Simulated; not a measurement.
**GaN (F-43m): Ca_Ga, q = +1**

One charge state (+1) of a substitutional impurity in GaN (F-43m), run in a cell of 54 host atoms with 1 Ga taken out and 1 Ca put in.

Program: an electronic-structure code. Level of theory: plane-wave PAW DFT, r2SCAN; relaxation and single points of a defect supercell at fixed charge in a uniform background. Results are calculated unless marked as measured.

## Step 1: Set-up

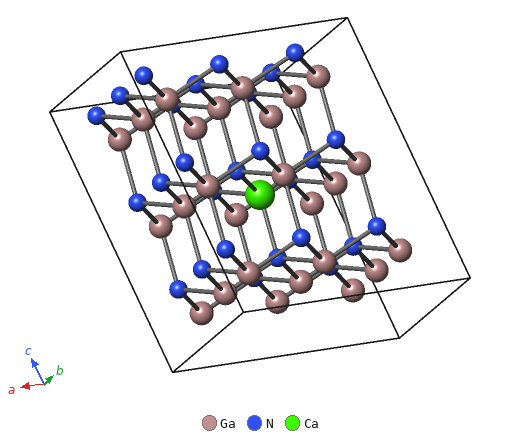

The starting structure, seen from a free direction (gallium pink, nitrogen blue, calcium green).

The cell holds 54 atoms: 26 Ga, 27 N and 1 Ca. Its edges and angles: a = 9.542 Å, b = 9.542 Å, c = 9.542 Å, α = 60.0°, β = 60.0°, γ = 60.0°. It derives from GaN (space group F-43m). Nearest the centre at fractional (0.333, 0.667, 0.667): Ca35 at 0.00 Å, N30 at 1.95 Å, N18 at 1.95 Å, N34 at 1.95 Å, N36 at 1.95 Å, Ga33 at 3.18 Å, Ga17 at 3.18 Å, Ga29 at 3.18 Å. The cell carries charge +1.

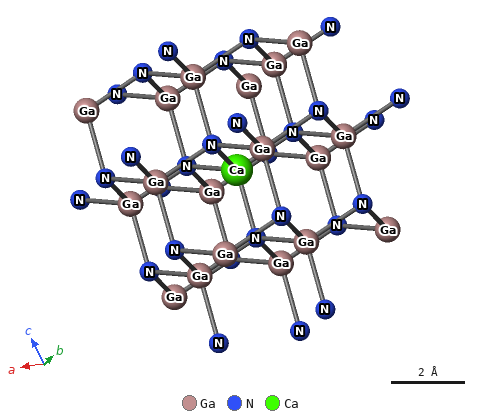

The atoms within 5 Å of the centre.

Coordinates:

```xyz
54
Lattice="0.0000 6.7473 6.7473 6.7473 0.0000 6.7473 6.7473 6.7473 0.0000" Properties=species:S:1:pos:R:3 pbc="T T T"
Ga    0.0000    0.0000    0.0000
N     1.1245    1.1245    1.1245
Ga    2.2491    2.2491    0.0000
N     3.3736    3.3736    1.1245
Ga    4.4982    4.4982    0.0000
N     5.6227    5.6227    1.1245
Ga    2.2491    0.0000    2.2491
N     3.3736    1.1245    3.3736
Ga    4.4982    2.2491    2.2491
N     5.6227    3.3736    3.3736
Ga    6.7473    4.4982    2.2491
N     7.8718    5.6227    3.3736
Ga    4.4982    0.0000    4.4982
N     5.6227    1.1245    5.6227
Ga    6.7473    2.2491    4.4982
N     7.8718    3.3736    5.6227
Ga    8.9964    4.4982    4.4982
N    10.1209    5.6227    5.6227
Ga    0.0000    2.2491    2.2491
N     1.1245    3.3736    3.3736
Ga    2.2491    4.4982    2.2491
N     3.3736    5.6227    3.3736
Ga    4.4982    6.7473    2.2491
N     5.6227    7.8718    3.3736
Ga    2.2491    2.2491    4.4982
N     3.3736    3.3736    5.6227
Ga    4.4982    4.4982    4.4982
N     5.6227    5.6227    5.6227
Ga    6.7473    6.7473    4.4982
N     7.8718    7.8718    5.6227
Ga    4.4982    2.2491    6.7473
N     5.6227    3.3736    7.8718
Ga    6.7473    4.4982    6.7473
N     7.8718    5.6227    7.8718
Ca    8.9964    6.7473    6.7473
N    10.1209    7.8718    7.8718
Ga    0.0000    4.4982    4.4982
N     1.1245    5.6227    5.6227
Ga    2.2491    6.7473    4.4982
N     3.3736    7.8718    5.6227
Ga    4.4982    8.9964    4.4982
N     5.6227   10.1209    5.6227
Ga    2.2491    4.4982    6.7473
N     3.3736    5.6227    7.8718
Ga    4.4982    6.7473    6.7473
N     5.6227    7.8718    7.8718
Ga    6.7473    8.9964    6.7473
N     7.8718   10.1209    7.8718
Ga    4.4982    4.4982    8.9964
N     5.6227    5.6227   10.1209
Ga    6.7473    6.7473    8.9964
N     7.8718    7.8718   10.1209
Ga    8.9964    8.9964    8.9964
N    10.1209   10.1209   10.1209
```

The host's dielectric constants go in as inputs: 6.00 for the electrons alone, 10.56 with the ions, computed on the host (DFPT, PBEsol, on the r2SCAN cell), and a cell off the functional's own equilibrium shifts the ionic part.

The cell's shortest repeat is 9.5 Å.

The run is spin-polarised, with the moment locked to 2 μB.

## Step 2: Relaxation, r2SCAN

Random displacements of about 0.05 Å break the site symmetry at the start, so that the relaxation can reach a distorted minimum if there is one. Forces are taken on a 2×2×2 shifted mesh. The cell holds 1 electron fewer than the neutral one, with a uniform background that keeps it neutral on the whole. The moment is locked at 2 μB to get this spin state; other moments, where tried, are runs of their own.

qp1_M2.relax/input.yaml reads:

```yaml
crystal:
  lattice:
    - [0.0, 6.74729083, 6.74729083]
    - [6.74729083, 0.0, 6.74729083]
    - [6.74729083, 6.74729083, 0.0]
  atoms:
    - { symbol: Ga, position: [0.0, 0.0, 0.0] }
    - { symbol: "N", position: [0.08333333, 0.08333333, 0.08333333] }
    - { symbol: Ga, position: [0.0, 0.0, 0.33333333] }
    - { symbol: "N", position: [0.08333333, 0.08333333, 0.41666667] }
    - { symbol: Ga, position: [0.0, 0.0, 0.66666667] }
    - { symbol: "N", position: [0.08333333, 0.08333333, 0.75] }
    - { symbol: Ga, position: [0.0, 0.33333333, 0.0] }
    - { symbol: "N", position: [0.08333333, 0.41666667, 0.08333333] }
    - { symbol: Ga, position: [0.0, 0.33333333, 0.33333333] }
    - { symbol: "N", position: [0.08333333, 0.41666667, 0.41666667] }
    - { symbol: Ga, position: [0.0, 0.33333333, 0.66666667] }
    - { symbol: "N", position: [0.08333333, 0.41666667, 0.75] }
    - { symbol: Ga, position: [0.0, 0.66666667, 0.0] }
    - { symbol: "N", position: [0.08333333, 0.75, 0.08333333] }
    - { symbol: Ga, position: [0.0, 0.66666667, 0.33333333] }
    - { symbol: "N", position: [0.08333333, 0.75, 0.41666667] }
    - { symbol: Ga, position: [0.0, 0.66666667, 0.66666667] }
    - { symbol: "N", position: [0.08333333, 0.75, 0.75] }
    - { symbol: Ga, position: [0.33333333, 0.0, 0.0] }
    - { symbol: "N", position: [0.41666667, 0.08333333, 0.08333333] }
    - { symbol: Ga, position: [0.33333333, 0.0, 0.33333333] }
    - { symbol: "N", position: [0.41666667, 0.08333333, 0.41666667] }
    - { symbol: Ga, position: [0.33333333, 0.0, 0.66666667] }
    - { symbol: "N", position: [0.41666667, 0.08333333, 0.75] }
    - { symbol: Ga, position: [0.33333333, 0.33333333, 0.0] }
    - { symbol: "N", position: [0.41666667, 0.41666667, 0.08333333] }
    - { symbol: Ga, position: [0.33333333, 0.33333333, 0.33333333] }
    - { symbol: "N", position: [0.41666667, 0.41666667, 0.41666667] }
    - { symbol: Ga, position: [0.33333333, 0.33333333, 0.66666667] }
    - { symbol: "N", position: [0.41666667, 0.41666667, 0.75] }
    - { symbol: Ga, position: [0.33333333, 0.66666667, 0.0] }
    - { symbol: "N", position: [0.41666667, 0.75, 0.08333333] }
    - { symbol: Ga, position: [0.33333333, 0.66666667, 0.33333333] }
    - { symbol: "N", position: [0.41666667, 0.75, 0.41666667] }
    - { symbol: Ca, position: [0.33333333, 0.66666667, 0.66666667] }
    - { symbol: "N", position: [0.41666667, 0.75, 0.75] }
    - { symbol: Ga, position: [0.66666667, 0.0, 0.0] }
    - { symbol: "N", position: [0.75, 0.08333333, 0.08333333] }
    - { symbol: Ga, position: [0.66666667, 0.0, 0.33333333] }
    - { symbol: "N", position: [0.75, 0.08333333, 0.41666667] }
    - { symbol: Ga, position: [0.66666667, 0.0, 0.66666667] }
    - { symbol: "N", position: [0.75, 0.08333333, 0.75] }
    - { symbol: Ga, position: [0.66666667, 0.33333333, 0.0] }
    - { symbol: "N", position: [0.75, 0.41666667, 0.08333333] }
    - { symbol: Ga, position: [0.66666667, 0.33333333, 0.33333333] }
    - { symbol: "N", position: [0.75, 0.41666667, 0.41666667] }
    - { symbol: Ga, position: [0.66666667, 0.33333333, 0.66666667] }
    - { symbol: "N", position: [0.75, 0.41666667, 0.75] }
    - { symbol: Ga, position: [0.66666667, 0.66666667, 0.0] }
    - { symbol: "N", position: [0.75, 0.75, 0.08333333] }
    - { symbol: Ga, position: [0.66666667, 0.66666667, 0.33333333] }
    - { symbol: "N", position: [0.75, 0.75, 0.41666667] }
    - { symbol: Ga, position: [0.66666667, 0.66666667, 0.66666667] }
    - { symbol: "N", position: [0.75, 0.75, 0.75] }
  host:
    repeats: [3, 3, 3]
    atoms:
      - { symbol: Ga, position: [0.0, 0.0, 0.0] }
      - { symbol: "N", position: [0.25, 0.25, 0.25] }
total_charge: 1
basis:
  ecutwfc: 500
  xc_grid: 2
hamiltonian:
  xc: r2scan
  pseudopotentials: { kind: paw, paw: { folder: soft_1 } }
kpoints:
  mp_grid: { grid: [2, 2, 2], shift: [0.5, 0.5, 0.5] }
magnetization:
  spin_polarized: true
  initial_magnetization: 2
  spin_locking: { lock_magnetization: hard }
scf:
  occupations: { method: fixed }
  max_iter: 80
output:
  forces: true
  charged_corrections:
    epsilon: 6.0
    static_epsilon: 10.56
    defect_position: [0.333333, 0.666667, 0.666667]
relax:
  f_tol: 0.02
  max_steps: 80
  random_displacement: { amplitude: 0.05, seed: 9549 }
checkpoint:
  write: "../qp1_M2.relax.run"
  compress: false
  write_wavefunctions: true
  write_every: 100000
```

Run with:

```bash
$ dft run input.yaml --threads 4 --pin off --max-ram 15073MiB --backend cpu --events-out ev --progress --plain --runs-dir out
```

Numbers of over 12 decimals in the logs are rounded to 6 here.

Log:

```text
[... repeated set-up lines and file paths are left out, and long positions are rounded to six places ...]
Warning: This run holds its total moment fixed (magnetization.spin_locking.lock_magnetization: hard) and mixes its density by anderson or broyden (scf.mixing.algorithm, typed or taken by auto). [...]
Engine: dft, aarch64-unknown-linux-gnu
Pseudopotentials: kind: paw
Pseudopotential: Ga, paw, valence charge 13, recommended cutoff 500 eV (meta_gga), soft_1/Ga.paw
Pseudopotential: N, paw, valence charge 5, recommended cutoff 500 eV (meta_gga), soft_1/N.paw
Pseudopotential: Ca, paw, valence charge 10, recommended cutoff 500 eV (meta_gga), soft_1/Ca.paw
Functional definition: r2SCAN
  parameter k0 = 0.174
  parameter k1 = 0.065
  parameter a1 = 4.9479
  exchange = r2scan_x(k0 = k0, k1 = k1, a1 = a1)
  correlation = r2scan_c
Crystal: 54 atoms, lattice volume = 614.353 Å³
Basis set: ecut = 500 eV, 15593 PW (Γ), exchange–correlation on 144×144×144 points (8 copies of the dense FFT grid, shifted against one another)
Bands: 296, of which v1, the nominal top of the filled ones, is band 241 counted from 1 (240 counted from 0)
Symmetry: 1 space group operations
k-points: 4 of 8 (time reversal used)
Non-local potential: Ga, projectors of the file, l = 0: 2, l = 1: 2, l = 2: 3, l = 3: 1
Non-local potential: N, projectors of the file, l = 0: 2, l = 1: 2, l = 2: 1
Non-local potential: Ca, projectors of the file, l = 0: 3, l = 1: 2, l = 2: 2
PAW form: soft (Blöchl's): semilocal exchange-correlation on the pseudo side does not see the compensation charge
PAW frozen core: Ga, regenerated for the run's functional (the file was generated under x = pbe(κ = 0.804, μ = 0.219515), c = pbe(β = 0.066725))
PAW frozen core: N, regenerated for the run's functional (the file was generated under x = pbe(κ = 0.804, μ = 0.219515), c = pbe(β = 0.066725))
PAW frozen core: Ca, regenerated for the run's functional (the file was generated under x = pbe(κ = 0.804, μ = 0.219515), c = pbe(β = 0.066725))
PAW one-centre angular grid: Ga, 590 points (default); XC on 160 Gauss nodes
PAW one-centre angular grid: N, 302 points (default); XC on 160 Gauss nodes
PAW one-centre angular grid: Ca, 302 points (default); XC on 160 Gauss nodes
Initial density: superposition of atomic densities (chi_scale 0.1, normalization cell, long waves kept (reshape's long-wave potential 0.13 eV rms))
Starting moments: Σ|m| = 2 μB on 54 of 54 sites
Initial wavefunctions: pseudopotential atomic-orbital guess
Functional: x = r2scan, c = r2scan; τ floored in thin density (d = 2e-4 eV/Å³)
SCF iter   1: F=—  HF=-110816.954134 eV  |F-HF|=—  |Δ(HF+E_count)|=         —  Δρ=6.21e-2 (↑6.03e-2 ↓6.21e-2)  dr2=9.01e1  dr2_τ=1.98e0  dr2_m=1.30e-1  M=2.000 μB ∫|m|=2.052 μB  β_m=1.20  ethr=3.10e-3  ⟨swp⟩=5.8  Hψ=6980  notcnv=0  defer=402
preconditioner: auto → Resta (q_TF=auto, 2.620 Å⁻¹)  ε∞=4.5  [insulator: Δε(μ)=0.076 eV  Ē_g=17.671 eV  n_scr=168 (ndim 8)  ℏωp=32.8 eV  f_vac=0.000  ε∞_Penn≈4.5]
spin=Collinear: Resta preconditioning applied to the charge; magnetization (m = ρ↑ − ρ↓) channel mixes plain (no charge-response kernel on spin).
SCF iter   2: F=—  HF=-110801.120451 eV  |F-HF|=—  |Δ(HF+E_count)|=    1.58e1  Δρ=3.97e-2 (↑3.97e-2 ↓3.84e-2)  dr2=3.50e1  dr2_τ=1.02e-1  dr2_m=8.15e-3  M=2.000 μB ∫|m|=2.342 μB  β_m=1.20  ethr=3.10e-3  ⟨swp⟩=2.5  Hψ=4558  notcnv=0  defer=416  κ⁻¹=1.0e0(r=1)
SCF iter   3: F=—  HF=-110796.544860 eV  |F-HF|=—  |Δ(HF+E_count)|=    4.58e0  Δρ=2.22e-2 (↑1.60e-2 ↓2.22e-2)  dr2=5.69e0  dr2_τ=7.47e-2  dr2_m=2.80e-1  M=2.000 μB ∫|m|=2.682 μB  β_m=1.20  ethr=3.10e-3  ⟨swp⟩=3.0  Hψ=4433  notcnv=0  defer=418  κ⁻¹=9.2e-2(r=2)
SCF iter   4: F=—  HF=-110796.419122 eV  |F-HF|=—  |Δ(HF+E_count)|=   1.26e-1  Δρ=1.42e-2 (↑1.28e-2 ↓1.42e-2)  dr2=3.04e0  dr2_τ=2.08e-2  dr2_m=2.10e-2  M=2.000 μB ∫|m|=2.493 μB  β_m=1.20  ethr=1.18e-3  ⟨swp⟩=2.1  Hψ=2828  notcnv=0  defer=424  κ⁻¹=1.5e-2(r=3)
SCF iter   5: F=—  HF=-110796.303760 eV  |F-HF|=—  |Δ(HF+E_count)|=   1.15e-1  Δρ=7.70e-3 (↑5.31e-3 ↓7.70e-3)  dr2=8.42e-1  dr2_τ=1.42e-2  dr2_m=5.40e-2  M=2.000 μB ∫|m|=2.366 μB  β_m=1.20  ethr=6.30e-4  ⟨swp⟩=2.2  Hψ=3120  notcnv=0  defer=421  κ⁻¹=3.3e-3(r=4)
SCF iter   6: F=—  HF=-110796.325157 eV  |F-HF|=—  |Δ(HF+E_count)|=   2.14e-2  Δρ=3.60e-3 (↑3.36e-3 ↓3.60e-3)  dr2=2.10e-1  dr2_τ=2.21e-3  dr2_m=1.86e-3  M=2.000 μB ∫|m|=2.360 μB  β_m=1.20  ethr=1.75e-4  ⟨swp⟩=2.2  Hψ=4113  notcnv=0  defer=424  κ⁻¹=2.0e-3(r=5)
SCF iter   7: F=—  HF=-110796.351125 eV  |F-HF|=—  |Δ(HF+E_count)|=   2.60e-2  Δρ=1.67e-3 (↑1.67e-3 ↓1.64e-3)  dr2=4.08e-2  dr2_τ=6.40e-4  dr2_m=1.90e-3  M=2.000 μB ∫|m|=2.370 μB  β_m=1.20  ethr=4.36e-5  ⟨swp⟩=2.0  Hψ=3797  notcnv=0  defer=424  κ⁻¹=6.0e-4(r=6)
SCF iter   8: F=—  HF=-110796.364310 eV  |F-HF|=—  |Δ(HF+E_count)|=   1.32e-2  Δρ=1.52e-3 (↑1.15e-3 ↓1.52e-3)  dr2=2.84e-2  dr2_τ=2.97e-4  dr2_m=1.25e-3  M=2.000 μB ∫|m|=2.372 μB  β_m=1.20  ethr=8.47e-6  ⟨swp⟩=2.0  Hψ=3897  notcnv=0  defer=424  κ⁻¹=1.4e-4(r=7)
SCF iter   9: F=—  HF=-110796.369002 eV  |F-HF|=—  |Δ(HF+E_count)|=   4.69e-3  Δρ=8.57e-4 (↑8.57e-4 ↓8.07e-4)  dr2=8.20e-3  dr2_τ=7.68e-5  dr2_m=1.73e-4  M=2.000 μB ∫|m|=2.369 μB  β_m=1.20  ethr=5.90e-6  ⟨swp⟩=2.4  Hψ=3897  notcnv=0  defer=424  κ⁻¹=6.8e-5(r=8)
[...]
relax step   5: F+E_penalty+E_count = -110800.77198740 eV  Δ(F+E_penalty+E_count) = -1.861e-4 eV  max|allowed force component| = 6.058e-3 eV/Å  Δτ_max = 0.0025 Å  (11 SCF iters, accepted)
NSCF: frozen V_eff on 4 k-points
the band table was solved once a step of the walk had ended and its energy, with any forces and stress, was formed, with the checks that follow a solve (9281 applications of the Hamiltonian). They found nothing against the state; [...]
iter 1 solved again at ethr=1.37e-12 eV; its pass at ethr=3.10e-3 eV (dr2=6.59e-9 eV) is discarded
SCF iter   1: F=—  HF=-110800.771987 eV  |F-HF|=—  |Δ(HF+E_count)|=         —  Δρ=7.29e-7 (↑3.95e-7 ↓7.29e-7)  dr2=6.67e-9  dr2_τ=1.01e-10  dr2_m=4.94e-10  M=2.000 μB ∫|m|=2.371 μB  β_m=1.20  ethr=1.37e-12  ⟨swp⟩=2.0  Hψ=8447  notcnv=0
SCF iter   2: F=-110800.771987 eV  HF=-110800.771987 eV  |F-HF|=9.31e-10  |Δ(HF+E_count)|=   2.47e-9  Δρ=4.55e-7 (↑3.34e-7 ↓4.55e-7)  dr2=4.04e-9  dr2_τ=2.28e-11  dr2_m=5.87e-11  M=2.000 μB ∫|m|=2.371 μB  ethr=1.37e-12  ⟨swp⟩=2.0  Hψ=4324  notcnv=0
SCF 6 converged in 2 iterations: F = -110800.771987 eV  dr2 = 4.04e-9
NSCF: frozen V_eff on 4 k-points
the band table was solved once a step of the walk had ended and its energy, with any forces and stress, was formed, with the checks that follow a solve (7105 applications of the Hamiltonian). They found nothing against the state; [...]
SCF converged after 2 iterations
Stability not checked: this state was not tested for a lower state beside it, because the mixer in use, unlike msr1, does not test its closes by its own steps (another_mixer; see scf.mixing.algorithm and scf.lower_state_search)
Magnetization: 2.0000 μB (242.0000 up, 240.0000 down)
Absolute magnetization: 2.3728 μB (∫|ρ↑−ρ↓|, with the PAW one-centre terms)
Spin contamination: 0.0133 ħ² per cell (⟨S²⟩ above its minimum at these occupations)
Per-site moments (μB) at R_I (Å): [(6.395426345012132e-5, 0.803063), (0.00696221, 0.801390), (0.000114577, 0.803023), [... 51 left out ...]
Free energy (F): -110800.771987 eV
Harris-Foulkes:  -110800.771987 eV  (|F-HF|=9.31e-10)
Internal energy: -110800.771987 eV  (E = F + TS)
E sigma→0 (E₀):  -110800.771987 eV
Fermi energy:    9.460340 (↑ 9.359166, ↓ 9.460340) eV
--- Per-component energies (eV) ---
  E_band       = -460.819888
  E_kinetic    = 6635.778583
  E_local      = -37806.521658  (includes V_loc(G=0)·N_el)
  E_nonlocal   = -1252.355557
  E_hartree    = 23744.059280
  E_xc         = -3192.636768
  E_vxc        = -3896.053894  (∫ρ·V_xc dr)
  E_paw        = -56676.282404  (= ΣΔE_a)
  E_vpaw       = -11843.611376  (= ΣTr[D̂ρ^β])
  E_aug_tail   = 0.000437  (compensation charges beyond the density's cutoff)
  E_vtau       = 213.824656  (kinetic-family band-sum trace: ∫τ·v_τ [+ j·A + Jᵃ·Aᵃ] dr)
  E_ewald      = -42234.815285
  E_core_change = -17.998614  (= ΣΔE_core)
  E_smearing   = -0.000000  (= −TS)
  E_closure    = 0.000000  (closes the sum)
  E_deformation_potential = 18.301725  (in the stress; not in F)
  Σ components = -110800.771987   (vs F -110800.771987, Δ=0.00e0)
--- Forces (eV/Å), atoms counted from 1 ---
  atom   1  Ga    -0.00047828    -0.00054461    -0.00032879
  atom   2  N      0.00031613    -0.00076311     0.00006832
  [... 14 atoms left out ...]
  atom  17  Ga    -0.00020595    -0.00518992    -0.00394394
  atom  18  N      0.00142984    -0.00166111     0.00208536
  [... 6 atoms left out ...]
  atom  25  Ga    -0.00159382     0.00451053    -0.00037849
  [... 3 atoms left out ...]
  atom  29  Ga    -0.00366987     0.00254225    -0.00382906
  atom  30  N     -0.00189184     0.00240650    -0.00236336
  [... 2 atoms left out ...]
  atom  33  Ga    -0.00010657    -0.00225955     0.00310968
  atom  34  N      0.00306233     0.00232969    -0.00094844
  atom  35  Ca    -0.00076989    -0.00308176    -0.00075837
  atom  36  N     -0.00061852    -0.00376631     0.00033064
  [... 10 atoms left out ...]
  atom  47  Ga    -0.00251101     0.00152520     0.00093515
  [... 7 atoms left out ...]
  max |Σ_I F_I| component: 7.98e-3 eV/Å
--- Charged-cell corrections in eV (Makov–Payne, q = +1.000 e, ε = 10.560) ---
  F (periodic)     = -110800.771987  (uncorrected; the corrections below are reported, never added to it)
  E_corr1          = +0.231646  (monopole, q²α_M/2εL)
  F Makov-Payne    = -110800.540341  (F + E_corr1; no measured alignment; for a localised charge, not one spread in a band: unchecked)
  no potential alignment in this run, which stands beside a crystal: run the host's input off dft write-host-input, and read the two finished runs by dft place-levels (neither reads a slab, a wire or a sheet, whose cell leaves a vacuum)
--- Band table (eV; the first three rows and the last of 8) ---
  k-point 0 ↑: bands = ["-30.4070", "-10.9106", "-10.9072", "-10.8911", [... 288 left out ...] "18.8254", "18.8384", "18.8389", "19.2442"]
  k-point 1 ↑: bands = ["-30.4070", "-10.9110", "-10.9073", "-10.8911", [... 288 left out ...] "18.5854", "18.5976", "18.6833", "19.2670"]
  [... further k-points left out ...]
--- Relaxed structure (5 steps of the walk, 5 accepted, 0 SCFs on fresh bases) ---
  F+E_penalty+E_count = -110800.77198740 eV   max|allowed force component| = 6.058e-3 eV/Å
  atoms:
    - { symbol: Ga, position: [-0.000513, 0.000832, 6.628568305471535e-5] }
    - { symbol: N, position: [0.083185, 0.083954, 0.083169] }
    [... 14 atoms left out ...]
    - { symbol: Ga, position: [-0.004007, 0.666557, 0.665829] }
    - { symbol: N, position: [0.047834, 0.762431, 0.761619] }
    [... 6 atoms left out ...]
    - { symbol: Ga, position: [0.332225, 0.330825, 0.004772] }
    [... 3 atoms left out ...]
    - { symbol: Ga, position: [0.332254, 0.330508, 0.665810] }
    - { symbol: N, position: [0.427847, 0.382912, 0.761366] }
    [... 2 atoms left out ...]
    - { symbol: Ga, position: [0.332234, 0.666512, 0.329389] }
    - { symbol: N, position: [0.428286, 0.762628, 0.380731] }
    - { symbol: Ca, position: [0.332450, 0.667455, 0.665398] }
    - { symbol: N, position: [0.427298, 0.761673, 0.760866] }
    [... 10 atoms left out ...]
    - { symbol: Ga, position: [0.671290, 0.330740, 0.665815] }
    [... 7 atoms left out ...]
```

It took 18 min on 4 threads of Arm Neoverse V1, shared host; peak memory 6.1 GiB.

(Part 1 of 2 ends here.)

[Logs are printed without paths, hosts, clocks, repeated set-up lines and the standing remarks that a program may print on its own settings, such as how far it seeks lower states.]

[Hosts, paths, dates, database ids (printed as entryN), source tags and the programs' standing remarks are cut or masked in the printed files.]

[A defect's name tells the site on which it was built; relaxed atoms can leave that site.]

[For some hosts the program warned that the k-mesh of the response run may be too coarse for force constants and the static dielectric constant; such warnings are not shown here.]
